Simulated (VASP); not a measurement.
# Ni3Pb2Se2: phonons from a supercell, part 3 of 3

Wanted: whether Ni3Pb2Se2 is dynamically stable, and its vibrational spectrum. The start is a cell from a database of measured crystal structures.

VASP 6.6.1; PBEsol, spin-polarised from a ferromagnetic start; plane waves and PAW (Pb, Se, Ni).

So far. Step 2 (Relax the host): The run ended after 6 ionic steps, 0.027 eV below its first step, once forces and stress met EDIFFG = -0.02. Step 3 (Tight relaxation): The run ended after 5 ionic steps, 0.000 eV below its first step, once forces and stress met EDIFFG = -0.002.

## (4) Force constants in the supercell (continued)

Parts of OUTCAR (step 4):

```text
  LATTYP: Found a trigonal (rhomboedric) cell.
 ALAT       =     7.9796049546
 COS(alpha) =     0.0298554434

The static configuration has the point symmetry D_3d.

 Found     13 irreducible k-points:

   k-points           NKPTS =     13   k-points in BZ     NKDIM =     13   number of bands    NBANDS=    126

   dimension x,y,z NGX =    50 NGY =   50 NGZ =   50
   dimension x,y,z NGXF=   100 NGYF=  100 NGZF=  100

   ENCUT  =  350.0 eV  25.72 Ry    5.07 a.u.  12.17 12.17 12.17*2*pi/ulx,y,z

   NELECT =     200.0000    total number of electrons

 E-fermi :   6.6302

 spin component 1
 k-point     1 :       0.0000    0.0000    0.0000
  band No.  band energies     occupation
    ...
     99       6.3731      1.03494
    100       6.3758      1.03514
    101       6.4250      1.02759
    102       6.4379      1.02061
    103       6.4379      1.02061
    104       7.2177     -0.00013
    105       7.2206     -0.00012
    106       7.2235     -0.00011
    107       8.4651     -0.00000
    108       8.4652     -0.00000
    ...

 k-point     2 :       0.2500    0.0000    0.0000
  band No.  band energies     occupation
    ...
     97       6.2398      1.00932
     98       6.4074      1.03327
     99       6.4081      1.03311
    100       6.5415      0.83749
    101       6.5594      0.77946
    102       6.6519      0.40842
    103       6.7171      0.16782
    104       7.4565     -0.00000
    105       7.6036     -0.00000
    106       7.6066     -0.00000
    ...

 k-point     3 :       0.5000    0.0000    0.0000
  band No.  band energies     occupation
    ...
     94       6.1638      1.00237
     95       6.2765      1.01567
     96       6.2786      1.01611
     97       6.3948      1.03508
     98       6.3965      1.03493
     99       6.6475      0.42699
    100       6.6503      0.41516
    101       7.3421     -0.00000
    102       7.3466     -0.00000
    103       7.4125     -0.00000
    ...

 k-point     4 :       0.2500    0.2500    0.0000
  band No.  band energies     occupation
    ...
     97       6.2605      1.01264
     98       6.2624      1.01298
     99       6.3978      1.03479
    100       6.5121      0.91555
    101       6.5924      0.65680
    102       7.0917     -0.00262
    103       7.1666     -0.00049
    104       7.7655     -0.00000
    105       7.7697     -0.00000
    106       7.9021     -0.00000
    ...

  energy-cutoff  :      350.00
  volume of cell :      507.43
      direct lattice vectors                 reciprocal lattice vectors
    -5.557565874 -3.208662153  4.742577777    -0.089967445 -0.051942728  0.070285264
     5.557565874 -3.208662153  4.742577777     0.089967445 -0.051942728  0.070285264
     0.000000000  6.417324307  4.742577777     0.000000000  0.103885457  0.070285264

 POSITION                                       TOTAL-FORCE (eV/Angst)
 -----------------------------------------------------------------------------------
      0.00000      0.00000      0.00000         0.002090     -0.001206     -0.006111
      0.00000     -3.20866      4.74258        -0.000364      0.000250     -0.000145
     -2.77878      1.60433      4.74258         0.001914     -0.001105     -0.005574
      2.77878      1.60433      4.74258        -0.000399      0.000190     -0.000145
      0.00000     -0.00000      7.11387         0.000153     -0.000089      0.000306
      0.00000      3.20866      2.37129         0.001048     -0.000672     -0.001339
      2.77878     -1.60433      2.37129         0.000088     -0.000051      0.000379
     -2.77878     -1.60433      2.37129         0.001106     -0.000572     -0.001339
      0.00000     -0.00000     10.23163         0.002518     -0.001454      0.001170
      0.00000      3.20866      5.48905        -0.000193     -0.000799      0.001792
      2.77878     -1.60433      5.48905        -0.041216      0.023796     -0.043676
     -2.77878     -1.60433      5.48905         0.000595      0.000567      0.001792
      0.00000     -0.00000      3.99611        -0.038762      0.022379     -0.046009
      0.00000     -3.20866      8.73868         0.000588      0.000568     -0.002965
     -2.77878      1.60433      8.73868         0.002579     -0.001489     -0.003495
      2.77878      1.60433      8.73868        -0.000198     -0.000793     -0.002965
     -1.38939      0.80217      2.35629         0.072502     -0.041859      0.101325
     -1.38939     -2.40650      7.11387        -0.000172      0.000516     -0.000580
     -4.16817      2.40650      7.11387        -0.001083      0.000625      0.000481
      1.38939      2.40650      7.11387        -0.000533     -0.000109     -0.000580
      1.38939      0.80217      2.37129        -0.000947     -0.000298      0.000886
      1.38939     -2.40650      7.11387        -0.000865     -0.000283      0.000894
     -1.38939      2.40650      7.11387         0.000072      0.000163      0.001063
      4.16817      2.40650      7.11387         0.000084      0.000161      0.000996
      0.00000     -1.60433      2.37129        -0.000215      0.000970      0.000886
      0.00000     -4.81299      7.11387        -0.000098     -0.000153      0.000996
     -2.77878     -0.00000      7.11387        -0.000105     -0.000144      0.001063
      2.77878     -0.00000      7.11387        -0.000187      0.000891      0.000894
[...]
2.778783 -1.604331  2.371289     0.000000    0.000000    0.000000
     -2.778783 -1.604331  2.371289    -0.000000    0.000000    0.000000
      0.000000 -0.000000 10.231627     0.000000   -0.071187    0.196468
      0.000000  3.208662  5.489050    -0.000000   -0.071184    0.196480
      2.778783 -1.604331  5.489050     0.000002    0.071186   -0.196474
     -2.778783 -1.604331  5.489050    -0.000002    0.071186   -0.196474
      0.000000 -0.000000  3.996106    -0.000000    0.071187   -0.196468
      0.000000 -3.208662  8.738684    -0.000000    0.071184   -0.196480
     -2.778783  1.604331  8.738684    -0.000002   -0.071186    0.196474
      2.778783  1.604331  8.738684     0.000002   -0.071186    0.196474
     -1.389391  0.802166  2.371289     0.191239   -0.104801    0.183773
     -1.389391 -2.406497  7.113867     0.191244   -0.104805    0.183779
     -4.168174  2.406497  7.113867    -0.191239    0.104801   -0.183773
      1.389391  2.406497  7.113867    -0.191244    0.104805   -0.183779
      1.389391  0.802166  2.371289    -0.191239   -0.104801    0.183773
      1.389391 -2.406497  7.113867    -0.191244   -0.104805    0.183779
     -1.389391  2.406497  7.113867     0.191244    0.104805   -0.183779
      4.168174  2.406497  7.113867     0.191239    0.104801   -0.183773
      0.000000 -1.604331  2.371289     0.000000   -0.000006   -0.000005
      0.000000 -4.812993  7.113867    -0.000000    0.000006    0.000005
     -2.778783 -0.000000  7.113867    -0.000000   -0.000000   -0.000000
      2.778783 -0.000000  7.113867     0.000000    0.000000    0.000000

   3 f  =    9.153581 THz    57.513647 2PiTHz  305.330605 cm-1    37.856153 meV
             X         Y         Z           dx          dy          dz
      0.000000  0.000000  0.000000     0.000000    0.000000    0.000000
      0.000000 -3.208662  4.742578     0.000000    0.000000    0.000000
     -2.778783  1.604331  4.742578    -0.000000    0.000000    0.000000
      2.778783  1.604331  4.742578    -0.000000    0.000000    0.000000
      0.000000 -0.000000  7.113867    -0.000000    0.000000   -0.000000
      0.000000  3.208662  2.371289    -0.000000    0.000000   -0.000000
      2.778783 -1.604331  2.371289    -0.000000    0.000000   -0.000000
     -2.778783 -1.604331  2.371289     0.000000   -0.000000   -0.000000
      0.000000 -0.000000 10.231627     0.087184   -0.000000   -0.000000
      0.000000  3.208662  5.489050    -0.087184    0.000000    0.000000
      2.778783 -1.604331  5.489050     0.000000   -0.050336   -0.277857
     -2.778783 -1.604331  5.489050    -0.000000    0.050336    0.277857
      0.000000 -0.000000  3.996106    -0.087184    0.000000    0.000000
      0.000000 -3.208662  8.738684     0.087184   -0.000000   -0.000000
     -2.778783  1.604331  8.738684    -0.000000    0.050336    0.277857
      2.778783  1.604331  8.738684     0.000000   -0.050336   -0.277857
     -1.389391  0.802166  2.371289     0.131793   -0.080058    0.129949
     -1.389391 -2.406497  7.113867    -0.131793    0.080058   -0.129949
     -4.168174  2.406497  7.113867    -0.131793    0.080058   -0.129949
      1.389391  2.406497  7.113867     0.131793   -0.080058    0.129949
      1.389391  0.802166  2.371289     0.131793    0.080058   -0.129949
      1.389391 -2.406497  7.113867    -0.131793   -0.080058    0.129949
     -1.389391  2.406497  7.113867     0.131793    0.080058   -0.129949
      4.168174  2.406497  7.113867    -0.131793   -0.080058    0.129949
      0.000000 -1.604331  2.371289    -0.006871   -0.000000   -0.000000
      0.000000 -4.812993  7.113867     0.006871    0.000000    0.000000
     -2.778783 -0.000000  7.113867    -0.000000   -0.308329   -0.259898
      2.778783 -0.000000  7.113867     0.000000    0.308329    0.259898

   4 f  =    9.153581 THz    57.513647 2PiTHz  305.330605 cm-1    37.856153 meV
             X         Y         Z           dx          dy          dz
      0.000000  0.000000  0.000000    -0.000000    0.000000    0.000000
      0.000000 -3.208662  4.742578     0.000000    0.000000    0.000000
     -2.778783  1.604331  4.742578     0.000000   -0.000000    0.000000
      2.778783  1.604331  4.742578     0.000000   -0.000000    0.000000
      0.000000 -0.000000  7.113867    -0.000000   -0.000000    0.000000
      0.000000  3.208662  2.371289     0.000000   -0.000000   -0.000000
      2.778783 -1.604331  2.371289     0.000000    0.000000    0.000000
     -2.778783 -1.604331  2.371289     0.000000    0.000000   -0.000000
      0.000000 -0.000000 10.231627    -0.000000   -0.050334   -0.277861
      0.000000  3.208662  5.489050     0.000000    0.050337    0.277852
      2.778783 -1.604331  5.489050     0.087184   -0.000002    0.000004
     -2.778783 -1.604331  5.489050    -0.087184   -0.000002    0.000004
      0.000000 -0.000000  3.996106     0.000000    0.050334    0.277861
      0.000000 -3.208662  8.738684    -0.000000   -0.050337   -0.277852
     -2.778783  1.604331  8.738684    -0.087184    0.000002   -0.000004
      2.778783  1.604331  8.738684     0.087184    0.000002   -0.000004
     -1.389391  0.802166  2.371289    -0.131797    0.080060   -0.129953
     -1.389391 -2.406497  7.113867     0.131788   -0.080055    0.129945
     -4.168174  2.406497  7.113867     0.131797   -0.080060    0.129953
      1.389391  2.406497  7.113867    -0.131788    0.080055   -0.129945
      1.389391  0.802166  2.371289     0.131797    0.080060   -0.129953
    [... 2484 further lines ...]
      0.000000 -4.812993  7.113867    -0.137828   -0.026233    0.000048
     -2.778783 -0.000000  7.113867    -0.137828   -0.026233    0.000048
      2.778783 -0.000000  7.113867    -0.137828   -0.026233    0.000048

 ELASTIC MODULI CONTR FROM IONIC RELAXATION (kBar)
 Direction    XX          YY          ZZ          XY          YZ          ZX
 --------------------------------------------------------------------------------
 XX           0.0000      0.0000      0.0000      0.0000      0.0000      0.0000
 YY           0.0000      0.0000      0.0000      0.0000      0.0000      0.0000
 ZZ           0.0000      0.0000      0.0000      0.0000      0.0000      0.0000
 XY           0.0000      0.0000      0.0000      0.0000      0.0000      0.0000
 YZ           0.0000      0.0000      0.0000      0.0000      0.0000      0.0000
 ZX           0.0000      0.0000      0.0000      0.0000      0.0000      0.0000
 --------------------------------------------------------------------------------

[... 1 part as in an earlier step ...]

[... 6 further parts left out ...]
```

The magnetic state follows from one typed start and may not be the lowest. The last energy, forces, stress and levels in OUTCAR belong to the last displaced cell, not to the cell of POSCAR.

Numbers from this step:

```
electrons          : 200
lowest frequency   : -4.18e-6 cm⁻¹
highest frequency  : 323.1 cm⁻¹
dynamically stable : yes
zero point energy  : 24.19 meV/atom
heat capacity 300  : 23.91 J/K/mol of atoms
entropy 300        : 41.39 J/K/mol of atoms
```

No long-range dipole term. Phonon branches along the path, in cm⁻¹:

| point | branch 1 | branch 2 | branch 3 | branch 4 | branch 18 | branch 19 | branch 20 | branch 21 |
| --- | --- | --- | --- | --- | --- | --- | --- | --- |
| Γ | 0 | 0 | 0 | 63 | 224 | 278 | 278 | 316 |
| L | 48 | 54 | 57 | 62 | 187 | 278 | 295 | 310 |
| B1 | 49 | 56 | 61 | 62 | 195 | 277 | 292 | 308 |
| jump to B | 49 | 56 | 61 | 62 | 195 | 277 | 292 | 308 |
| Z | 53 | 53 | 55 | 55 | 196 | 279 | 279 | 323 |
| Γ | 0 | 0 | 0 | 63 | 224 | 278 | 278 | 316 |
| X | 47 | 57 | 60 | 63 | 193 | 277 | 297 | 303 |
| jump to Q | 47 | 57 | 60 | 63 | 193 | 277 | 297 | 303 |
| F | 46 | 50 | 66 | 68 | 203 | 277 | 292 | 305 |
| P1 | 49 | 52 | 62 | 63 | 198 | 277 | 287 | 311 |
| Z | 53 | 53 | 55 | 55 | 196 | 279 | 279 | 323 |
| jump to L | 48 | 54 | 57 | 62 | 187 | 278 | 295 | 310 |
| P | 49 | 52 | 62 | 63 | 198 | 277 | 287 | 311 |

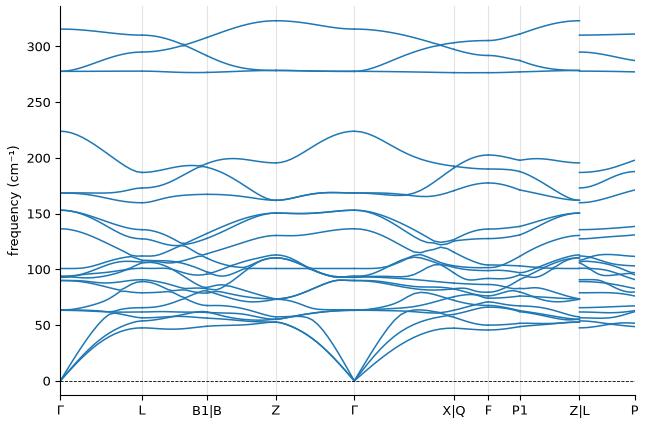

Phonon branches along the path.

The phonon density of states has structure finer than the step of the table below, so its rows give means over 20 cm⁻¹, whole bins alone (the curve runs from -32.3 to 355 cm⁻¹). Peaks (cm⁻¹: height): 47.2: 0.185, 62.7: 0.383, 82.0: 0.249, 128.6: 0.137, 165.4: 0.138, 277.8: 0.575, 308.8: 0.0841.

Phonon density of states against frequency; means over each step:

| frequency (cm⁻¹) | phonon density of states (states/cm⁻¹/cell) |
| --- | --- |
| -20 | 0 |
| 0 | 1.4e-4 |
| 20 | 0.00661 |
| 40 | 0.0671 |
| 60 | 0.182 |
| 80 | 0.162 |
| 100 | 0.176 |
| 120 | 0.0771 |
| 140 | 0.0780 |
| 160 | 0.0496 |
| 180 | 0.0531 |
| 200 | 0.0443 |
| 220 | 0.00468 |
| 240 | 0 |
| 260 | 0 |
| 280 | 0.0788 |
| 300 | 0.0479 |
| 320 | 0.0270 |
| 340 | 0 |

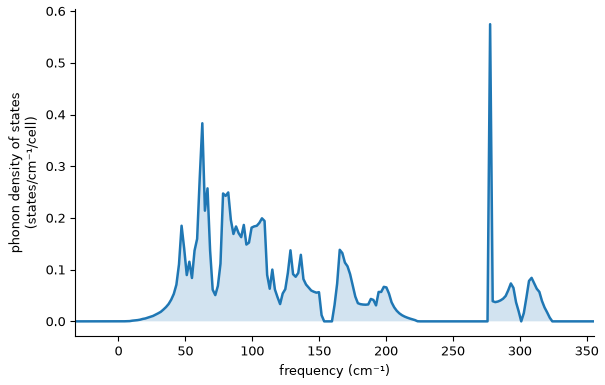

Phonon density of states, plotted against frequency.

Heat capacity at constant volume against temperature:

| temperature (K) | heat capacity at constant volume (J/K/mol of atoms) |
| --- | --- |
| 0 | 0 |
| 100 | 18.6 |
| 200 | 22.8 |
| 300 | 23.9 |
| 400 | 24.3 |
| 500 | 24.6 |
| 600 | 24.7 |
| 700 | 24.7 |
| 800 | 24.8 |
| 900 | 24.8 |
| 1000 | 24.8 |

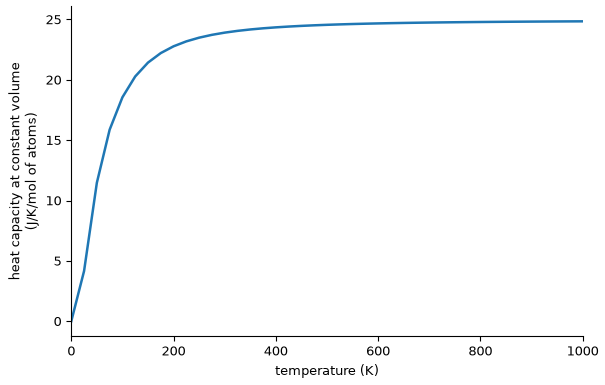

Heat capacity at constant volume against temperature.

Table of vibrational entropy by temperature:

| temperature (K) | vibrational entropy (J/K/mol of atoms) |
| --- | --- |
| 0 | 0 |
| 50 | 6.86 |
| 125 | 21.7 |
| 175 | 28.9 |
| 225 | 34.6 |
| 300 | 41.4 |
| 350 | 45.1 |
| 400 | 48.3 |
| 475 | 52.5 |
| 525 | 55.0 |
| 600 | 58.3 |
| 650 | 60.3 |
| 700 | 62.1 |
| 775 | 64.6 |
| 825 | 66.2 |
| 875 | 67.6 |
| 950 | 69.7 |
| 1000 | 70.9 |

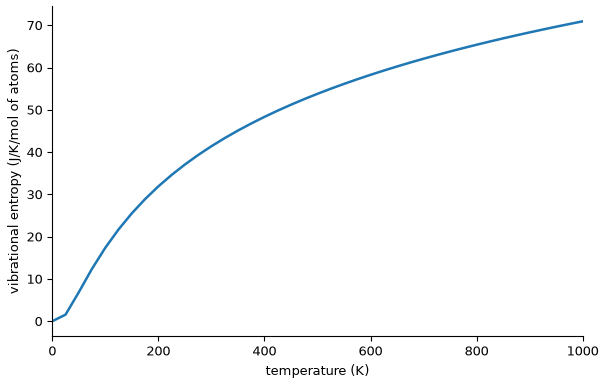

Vibrational entropy against temperature.

## (5) What came out

```json
{"highest frequency": "323 cm⁻¹", "lowest frequency": "-4.2e-6 cm⁻¹", "zero point energy": "24.2 meV/atom", "heat capacity 300": "23.9 J/K/mol of atoms", "entropy 300": "41.4 J/K/mol of atoms"}
```

In words: The spectrum reaches 323 cm⁻¹, and its lowest point lies at 0 cm⁻¹. No mode is imaginary, so the structure is a local minimum as far as this supercell can tell. Frequencies between the wave vectors that fit the supercell are interpolated.

Wall times of the underlying runs (VASP, PBEsol, spin-polarised, Ni3Pb2Se2), all on 4 MPI ranks of AMD EPYC 9R14 (Zen 4), shared host:

| run | atoms | k-mesh | cutoff | wall time |
| --- | --- | --- | --- | --- |
| cell relaxation | 7 | 4×4×4 | 360 eV | 87 s |
| cell relaxation | 7 | 7×7×7 | 350 eV | 4.1 min |
| finite displacements | 28 | 4×4×4 | 350 eV | 1.8 h |

[Lines on the potential files, build, host, timing and source positions are cut from VASP's logs without a mark.]

[Logs are printed without paths, hosts, clocks, repeated set-up lines and the standing remarks that a program may print on its own settings, such as how far it seeks lower states.]

[Hosts, paths, dates, database ids (printed as entryN), source tags and the programs' standing remarks are cut or masked in the printed files.]

[Runs that stopped without an error message from VASP are left out.]
